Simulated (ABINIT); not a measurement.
# Beyond one shot: Ca2Sn (Fm-3m), part 2 of 2

How far does self-consistency move the gap of Ca2Sn (Fm-3m)?

ABINIT 10.8.3; PBEsol and many-body steps on it, plane waves. Known limits of the many-body steps: not at the basis limit; exchange with frozen shells missing; mesh may overstate the screening; no spin-orbit coupling; coarse k mesh.

So far. Step 4 (G0W0): The gap on the mesh goes from 0.63 eV to 1.06 eV, a correction of +0.43 eV. Step 5 (Self-consistent COHSEX, cycle 1): Against G0W0 in ABINIT (2×2×2 mesh, 61 bands, screening to 87.1 eV, Godby-Needs plasmon pole), the gap moves by +0.455 eV.

## Step 6: Screening, 2×2×2 mesh, 61 bands, screening to 87.1 eV

This step: RPA screening on PBEsol, plane waves, norm-conserving pseudopotentials.

run.abi

```
acell 3*1.0 Angstrom
rprim 
  0.000000000000 3.780530860000 3.780530860000
  3.780530860000 0.000000000000 3.780530860000
  3.780530860000 3.780530860000 0.000000000000
ntypat 2
znucl 20 50
natom 3
typat 1 1 2
xred 
  0.750000000000 0.750000000000 0.750000000000
  0.250000000000 0.250000000000 0.250000000000
  0.000000000000 0.000000000000 0.000000000000
pp_dirpath "pseudos"
pseudos "Ca.upf, Sn.upf"
ecut 32
ngkpt 2 2 2
nshiftk 1
shiftk 0 0 0
kptopt 1
chksymbreak 0
istwfk *1
occopt 1
irdwfk 1
optdriver 3
nband 61
ecuteps 3.2
inclvkb 2
awtr 1
symchi 1
gwcalctyp 27
nfreqre 1
nfreqim 0
mbpt_sciss 0.851 eV
nqptdm 1
qptdm 
  0 0 0
indata_prefix "in"
outdata_prefix "out"
tmpdata_prefix "tmp"
```

Run with:

```sh
$ OMP_NUM_THREADS=1 mpirun -n 4 abinit run.abi > log
```

Numbers of over 12 decimals in the logs are rounded to 6 here.

What it wrote:

```text
.Version 10.8.3 of ABINIT. v10.8.2 released Aug 2026.

 Symmetries : space group Fm -3 m (#225); Bravais cF (face-center cubic)
[... echo of the input left out ...]
== DATASET  1 ==================================================================
-   mpi_nproc: 4, omp_nthreads: 1 (-1 if OMP is not activated)

--- !DatasetInfo
iteration_state: {dtset: 1, }
dimensions: {natom: 3, nkpt: 3, mband: 61, nsppol: 1, nspinor: 1, nspden: 1, mpw: 6346, }
cutoff_energies: {ecut:  32.0, pawecutdg:  -1.0, }
electrons: {nelect:   3.40000000E+01, charge:   0.00000000E+00, occopt:   1.00000000E+00, tsmear:   1.00000000E-02, }

 SCREENING: Calculation of the susceptibility and dielectric matrices

 Based on a program developped by R.W. Godby, V. Olevano, G. Onida, and L. Reining.
 Incorporated in ABINIT by V. Olevano, G.-M. Rignanese, and M. Torrent.
.Using double precision arithmetic ; gwpc =  8

[... cell and pseudopotentials left out ...]
--------------------------------------------------------------------------------

 ==== K-mesh for the wavefunctions ====
 Number of points in the irreducible wedge :     3
[... list of points left out ...]
 Together with 48 symmetry operations and time-reversal symmetry
 yields     8 points in the full Brillouin Zone.

 ==== Q-mesh for the screening function ====
 Number of points in the irreducible wedge :     3
[... list of points left out ...]
 Together with 48 symmetry operations and time-reversal symmetry
 yields     8 points in the full Brillouin Zone.

 setmesh: FFT mesh size selected  =    36x   36x   36
          total number of points  =        46656

 vcoul_init : cutoff-mode = AUXILIARY_FUNCTION
 q-points for optical limit:   1
     1)      0.000010    0.000020    0.000030

 Dielectric matrix will be calculated only for some
 selected q points provided by the user through the input variables
 nqptdm and qptdm

- screening: taking advantage of time-reversal symmetry
- Maximum band index for partially occupied states nbvw = 17
- Remaining bands to be divided among processors   nbcw = 44
- Number of bands treated by each node ~11

 rdqps: reading QP wavefunctions of the previous step
        looking for file in_QPS
 file not found, 1st iteration initialized with KS eigenelements

 screening : performing a first self-consistency
 update of the energies in W by a scissor operator
 applying a scissor operator of [eV] :   0.851

 Number of electrons calculated from density =   34.0000; Expected =   34.0000
 average of density, n =  0.046622
 r_s =    1.7236
 omega_plasma =   20.8282 [eV]

 calculating chi0 at frequencies [eV] :
  1    0.000000E+00    0.000000E+00

--------------------------------------------------------------------------------
  q-point number  1        q = ( 0.000000, 0.000000, 0.000000) [r.l.u.]
--------------------------------------------------------------------------------
[... chi0 elements left out ...]
 For q-point:  0.000010 0.000020 0.000030
  dielectric constant =  28.7632
  dielectric constant without local fields =  34.4536

  Average fulfillment of the sum rule on Im[epsilon] for q-point    1 :     45.49  [%]
[... wings left out ...]
== END DATASET(S) ==============================================================
================================================================================

 -outvars: echo values of variables after computation  --------
           etotal      0.0000000000E+00
            nband          61
             nkpt           3
          spgroup         225
 [... the other variables as echoed above ...]

 Calculation completed.
```

Run time: 4.2 s. Hardware: 4 MPI ranks of Arm Neoverse V2, shared host; peak memory 0.62 GiB; 17 s of CPU time.

Numbers from this step:

```
ε∞ with local fields, on this mesh, along the program's q direction : 28.76
the same without local fields                                       : 34.45
plasma frequency                                                    : 20.83 eV
plane waves in the screening matrix                                 : 181
```

This screening uses the functional's bands under a rigid shift, the mean opening of the cycle before.

## Step 7: Screening, 2×2×2 mesh, 61 bands, screening to 87.1 eV

This step: RPA screening on PBEsol from quasiparticle energies and orbitals, plane waves, norm-conserving pseudopotentials.

Edit run.abi of step 6 so:

```diff
@@ -33,6 +33,7 @@
 nfreqim 0
-mbpt_sciss 0.851 eV
-nqptdm 1
+irdqps 1
+nqptdm 2
 qptdm 
-  0 0 0
+  0.5000000000 0.0000000000 0.0000000000
+  0.5000000000 0.5000000000 0.0000000000
 indata_prefix "in"
```

mrgscr.stdin

```
2
merged
q0_SCR
out_SCR
1
```

Run with:

```sh
$ OMP_NUM_THREADS=1 mpirun -n 4 abinit run.abi > log; mrgscr < mrgscr.stdin
```

What it wrote:

```text
.Version 10.8.3 of ABINIT. v10.8.2 released Aug 2026.

 Symmetries : space group Fm -3 m (#225); Bravais cF (face-center cubic)
[... echo of the input left out ...]
== DATASET  1 ==================================================================
-   mpi_nproc: 4, omp_nthreads: 1 (-1 if OMP is not activated)

--- !DatasetInfo
iteration_state: {dtset: 1, }
dimensions: {natom: 3, nkpt: 3, mband: 61, nsppol: 1, nspinor: 1, nspden: 1, mpw: 6346, }
cutoff_energies: {ecut:  32.0, pawecutdg:  -1.0, }
[...]
q-point number  2        q = ( 0.500000, 0.500000, 0.000000) [r.l.u.]
--------------------------------------------------------------------------------
[... chi0 elements left out ...]
  Average fulfillment of the sum rule on Im[epsilon] for q-point    3 :     53.70  [%]

== END DATASET(S) ==============================================================
================================================================================

 -outvars: echo values of variables after computation  --------
           etotal      0.0000000000E+00
            nband          61
             nkpt           3
          spgroup         225
 [... the other variables as echoed above ...]

 Calculation completed.
```

Run time: 3.2 s. Hardware: 4 MPI ranks; peak memory 0.64 GiB; 13 s of CPU time.

This step gave:

| Quantity | Value |
| --- | --- |
| plasma frequency | 20.83 eV |
| plane waves in the screening matrix | 181 |

This screening reads the quasiparticle levels of the cycle before.

## Step 8: Self-consistent COHSEX, cycle 2

The corrected levels of the last cycle go back in.

This step: self-consistent COHSEX on PBEsol, plane waves, norm-conserving pseudopotentials.

Edit run.abi of step 7 so:

```diff
@@ -24,16 +24,19 @@
 irdwfk 1
-optdriver 3
+optdriver 4
 nband 61
-ecuteps 3.2
-inclvkb 2
-awtr 1
-symchi 1
 gwcalctyp 27
-nfreqre 1
-nfreqim 0
-irdqps 1
-nqptdm 2
-qptdm 
+ecutsigx 32
+symsigma 0
+nkptgw 3
+kptgw 
+  0.0000000000 0.0000000000 0.0000000000
   0.5000000000 0.0000000000 0.0000000000
   0.5000000000 0.5000000000 0.0000000000
+bdgw 
+  14 26
+  14 26
+  14 26
+ecuteps 3.2
+irdscr 1
+irdqps 1
 indata_prefix "in"
```

Run with:

```sh
$ OMP_NUM_THREADS=1 mpirun -n 4 abinit run.abi > log
```

What it wrote:

```text
.Version 10.8.3 of ABINIT. v10.8.2 released Aug 2026.

 Symmetries : space group Fm -3 m (#225); Bravais cF (face-center cubic)
[... echo of the input left out ...]
== DATASET  1 ==================================================================
-   mpi_nproc: 4, omp_nthreads: 1 (-1 if OMP is not activated)

--- !DatasetInfo
iteration_state: {dtset: 1, }
dimensions: {natom: 3, nkpt: 3, mband: 61, nsppol: 1, nspinor: 1, nspden: 1, mpw: 6346, }
cutoff_energies: {ecut:  32.0, pawecutdg:  -1.0, }
[...]
Convergence of QP corrections
 >>>>> For spin  1 <<<<<
.  kptgw no:  1; Maximum DeltaE = (   0.000   0.000) for band index: 12
.  kptgw no:  2; Maximum DeltaE = (   0.376  -0.000) for band index:  9
.  kptgw no:  3; Maximum DeltaE = (   0.367   0.000) for band index:  7

== END DATASET(S) ==============================================================
================================================================================

 -outvars: echo values of variables after computation  --------
           etotal      0.0000000000E+00
            nband          61
             nkpt           3
          spgroup         225
 [... the other variables as echoed above ...]

 Calculation completed.
```

The job ended after 7.5 s (4 MPI ranks; peak memory 1.2 GiB; 30 s of CPU time).

Numbers from this step:

```yaml
quasiparticle_gap_on_the_points_computed: 1.638 eV
gap_of_the_density_functional_on_the_mesh: 0.6313 eV
k_of_the_valence_top: 0.5, 0, 0
k_of_the_conduction_bottom: 0.5, 0.5, 0
least_direct_quasiparticle_gap_on_the_computed_points: 1.901 eV
```

Against the cycle before, the gap moves by +0.119 eV.

## Step 9: Screening, 2×2×2 mesh, 61 bands, screening to 87.1 eV

This step: RPA screening on PBEsol, plane waves, norm-conserving pseudopotentials.

Edit run.abi of step 8 so:

```diff
@@ -24,19 +24,15 @@
 irdwfk 1
-optdriver 4
+optdriver 3
 nband 61
+ecuteps 3.2
+inclvkb 2
+awtr 1
+symchi 1
 gwcalctyp 27
-ecutsigx 32
-symsigma 0
-nkptgw 3
-kptgw 
-  0.0000000000 0.0000000000 0.0000000000
-  0.5000000000 0.0000000000 0.0000000000
-  0.5000000000 0.5000000000 0.0000000000
-bdgw 
-  14 26
-  14 26
-  14 26
-ecuteps 3.2
-irdscr 1
-irdqps 1
+nfreqre 1
+nfreqim 0
+mbpt_sciss 0.991 eV
+nqptdm 1
+qptdm 
+  0 0 0
 indata_prefix "in"
```

What it wrote:

```text
.Version 10.8.3 of ABINIT. v10.8.2 released Aug 2026.

 Symmetries : space group Fm -3 m (#225); Bravais cF (face-center cubic)
[... echo of the input left out ...]
== DATASET  1 ==================================================================
-   mpi_nproc: 4, omp_nthreads: 1 (-1 if OMP is not activated)

--- !DatasetInfo
iteration_state: {dtset: 1, }
dimensions: {natom: 3, nkpt: 3, mband: 61, nsppol: 1, nspinor: 1, nspden: 1, mpw: 6346, }
cutoff_energies: {ecut:  32.0, pawecutdg:  -1.0, }
[...]
[... chi0 elements left out ...]
 For q-point:  0.000010 0.000020 0.000030
  dielectric constant =  27.2152
  dielectric constant without local fields =  32.3815

  Average fulfillment of the sum rule on Im[epsilon] for q-point    1 :     45.78  [%]
[... wings left out ...]
== END DATASET(S) ==============================================================
================================================================================

 -outvars: echo values of variables after computation  --------
           etotal      0.0000000000E+00
            nband          61
             nkpt           3
          spgroup         225
 [... the other variables as echoed above ...]

 Calculation completed.
```

Run time: 4.2 s. Hardware: 4 MPI ranks; peak memory 0.62 GiB; 16 s of CPU time.

Numbers from this step:

```yaml
eps_infinity_with_local_fields_on_this_mesh_along_the_program_s_q_direction: 27.22
the_same_without_local_fields: 32.38
plasma_frequency: 20.83 eV
plane_waves_in_the_screening_matrix: 181
```

This screening uses the functional's bands under a rigid shift, the mean opening of the cycle before.

## Step 10: Screening, 2×2×2 mesh, 61 bands, screening to 87.1 eV

This step: RPA screening on PBEsol from quasiparticle energies and orbitals, plane waves, norm-conserving pseudopotentials.

Edit run.abi of step 9 so:

```diff
@@ -33,6 +33,7 @@
 nfreqim 0
-mbpt_sciss 0.991 eV
-nqptdm 1
+irdqps 1
+nqptdm 2
 qptdm 
-  0 0 0
+  0.5000000000 0.0000000000 0.0000000000
+  0.5000000000 0.5000000000 0.0000000000
 indata_prefix "in"
```

mrgscr.stdin is that of step 7.

Run with:

```sh
$ OMP_NUM_THREADS=1 mpirun -n 4 abinit run.abi > log; mrgscr < mrgscr.stdin
```

What it wrote:

```text
.Version 10.8.3 of ABINIT. v10.8.2 released Aug 2026.

 Symmetries : space group Fm -3 m (#225); Bravais cF (face-center cubic)
[... echo of the input left out ...]
== DATASET  1 ==================================================================
-   mpi_nproc: 4, omp_nthreads: 1 (-1 if OMP is not activated)

--- !DatasetInfo
iteration_state: {dtset: 1, }
dimensions: {natom: 3, nkpt: 3, mband: 61, nsppol: 1, nspinor: 1, nspden: 1, mpw: 6346, }
cutoff_energies: {ecut:  32.0, pawecutdg:  -1.0, }
[...]
q-point number  2        q = ( 0.500000, 0.500000, 0.000000) [r.l.u.]
--------------------------------------------------------------------------------
[... chi0 elements left out ...]
  Average fulfillment of the sum rule on Im[epsilon] for q-point    3 :     53.81  [%]

== END DATASET(S) ==============================================================
================================================================================

 -outvars: echo values of variables after computation  --------
           etotal      0.0000000000E+00
            nband          61
             nkpt           3
          spgroup         225
 [... the other variables as echoed above ...]

 Calculation completed.
```

The job ended after 3.2 s (4 MPI ranks; peak memory 0.64 GiB).

Numbers from this step:

```
plasma frequency                    : 20.83 eV
plane waves in the screening matrix : 181
```

This screening reads the quasiparticle levels of the cycle before.

## Step 11: Self-consistent COHSEX, cycle 3

This step: self-consistent COHSEX on PBEsol, plane waves, norm-conserving pseudopotentials.

Edit run.abi of step 10 so:

```diff
@@ -24,16 +24,19 @@
 irdwfk 1
-optdriver 3
+optdriver 4
 nband 61
-ecuteps 3.2
-inclvkb 2
-awtr 1
-symchi 1
 gwcalctyp 27
-nfreqre 1
-nfreqim 0
-irdqps 1
-nqptdm 2
-qptdm 
+ecutsigx 32
+symsigma 0
+nkptgw 3
+kptgw 
+  0.0000000000 0.0000000000 0.0000000000
   0.5000000000 0.0000000000 0.0000000000
   0.5000000000 0.5000000000 0.0000000000
+bdgw 
+  14 26
+  14 26
+  14 26
+ecuteps 3.2
+irdscr 1
+irdqps 1
 indata_prefix "in"
```

Run with:

```sh
$ OMP_NUM_THREADS=1 mpirun -n 4 abinit run.abi > log
```

What it wrote:

```text
.Version 10.8.3 of ABINIT. v10.8.2 released Aug 2026.

 Symmetries : space group Fm -3 m (#225); Bravais cF (face-center cubic)
[... echo of the input left out ...]
== DATASET  1 ==================================================================
-   mpi_nproc: 4, omp_nthreads: 1 (-1 if OMP is not activated)

--- !DatasetInfo
iteration_state: {dtset: 1, }
dimensions: {natom: 3, nkpt: 3, mband: 61, nsppol: 1, nspinor: 1, nspden: 1, mpw: 6346, }
cutoff_energies: {ecut:  32.0, pawecutdg:  -1.0, }
[...]
Convergence of QP corrections
 >>>>> For spin  1 <<<<<
.  kptgw no:  1; Maximum DeltaE = (   0.000   0.000) for band index: 11
.  kptgw no:  2; Maximum DeltaE = (   0.023  -0.000) for band index: 10
.  kptgw no:  3; Maximum DeltaE = (   0.023   0.000) for band index:  7

== END DATASET(S) ==============================================================
================================================================================

 -outvars: echo values of variables after computation  --------
           etotal      0.0000000000E+00
            nband          61
             nkpt           3
          spgroup         225
 [... the other variables as echoed above ...]

 Calculation completed.
```

Elapsed: 7.6 s, on 4 MPI ranks; peak memory 1.2 GiB; 30 s of CPU time.

Numbers from this step:

- quasiparticle gap on the points computed: 1.643 eV
- gap of the density functional on the mesh: 0.6313 eV
- k of the valence top: 0.5, 0, 0
- k of the conduction bottom: 0.5, 0.5, 0
- least direct quasiparticle gap on the computed points: 1.906 eV

Against the cycle before, the gap moves by +0.005 eV.

## Step 12: The runs together

Times are wall times on 4 MPI ranks of Arm Neoverse V2, shared host, good to a factor of about two. A run's time includes the screening step that it read.

```
                            run   mesh  bands  screening cutoff (eV)  DFT gap (eV)  gap on the mesh (eV)  direct (eV)  ε∞ used   time
                           G0W0  2×2×2     61                   87.1         0.631                 1.064        1.346    46.72  9.6 s
self-consistent COHSEX, cycle 1  2×2×2     61                   87.1         0.631                 1.519        1.768    46.72   13 s
self-consistent COHSEX, cycle 2  2×2×2     61                   87.1         0.631                 1.638        1.901    28.76   15 s
self-consistent COHSEX, cycle 3  2×2×2     61                   87.1         0.631                 1.643        1.906    27.22   15 s
```

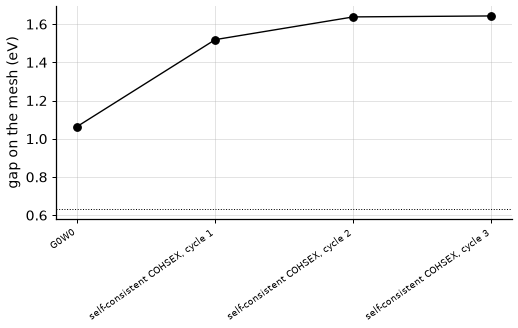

The gap through the cycles; the dotted line is the starting gap.

## Step 13: What came out

```json
{
 "G0W0": "1.064 eV",
 "self-consistent COHSEX, cycle 1": "1.519 eV",
 "self-consistent COHSEX, cycle 2": "1.638 eV",
 "self-consistent COHSEX, cycle 3": "1.643 eV",
 "known limits": "not at the basis limit; exchange with frozen shells missing; mesh may overstate the screening; no spin-orbit coupling; coarse k mesh"
}
```

What this shows: Only the bands that the input lists are updated; the others, empty or deep, keep the functional's energies or take a rigid shift. Self-consistent COHSEX ends at 1.64 eV, +0.58 eV from G0W0, after 3 cycles that took 37 s beside the first screening; the last moved the gap by 0.005 eV. Bands and cutoff are finite, so the gap is not at the basis limit. The miss can reach some tenths of an eV and take either sign; the mesh is an error of its own. The 2×2×2 mesh is coarse for this cell, which bears on the long-range parts of exchange and screening. The norm-conserving file of at least one element keeps a d shell over frozen s and p shells of the same row. Exchange with those shells is missing from the self-energy, an error of 0.3 to 0.9 eV in cases checked, whose sign depends on which edge lies on those atoms. The RPA ε∞ on this mesh reaches over 25; with a narrow direct gap a coarse mesh can overstate it, and the correction is then too small. In the updated screening the q = 0 part is built from Kohn-Sham bands under a rigid shift, the other q from the quasiparticle levels. The many-body steps are scalar-relativistic: spin-orbit coupling is not in them.

[Paths, hosts, dates, memory and timing lines, banners, echoed tables and standing remarks are left out of the program output.]

[Logs are printed without paths, hosts, clocks, repeated set-up lines and the standing remarks that a program may print on its own settings, such as how far it seeks lower states.]

[Runs of the session that timed out or met a known fault of the program may be left out.]

[Hosts, paths, dates, database ids (printed as entryN), source tags and the programs' standing remarks are cut or masked in the printed files.]

[G0W0 gaps are taken among the corrected bands and points alone; a level outside them can change the order at an edge.]

[Where the unnamed code stands beside ABINIT at settings called matched, ABINIT's density can come from a denser mesh and the files from another edition; pairs whose starting gaps differed by over 0.03 eV were left out, so agreement reads better than it is.]
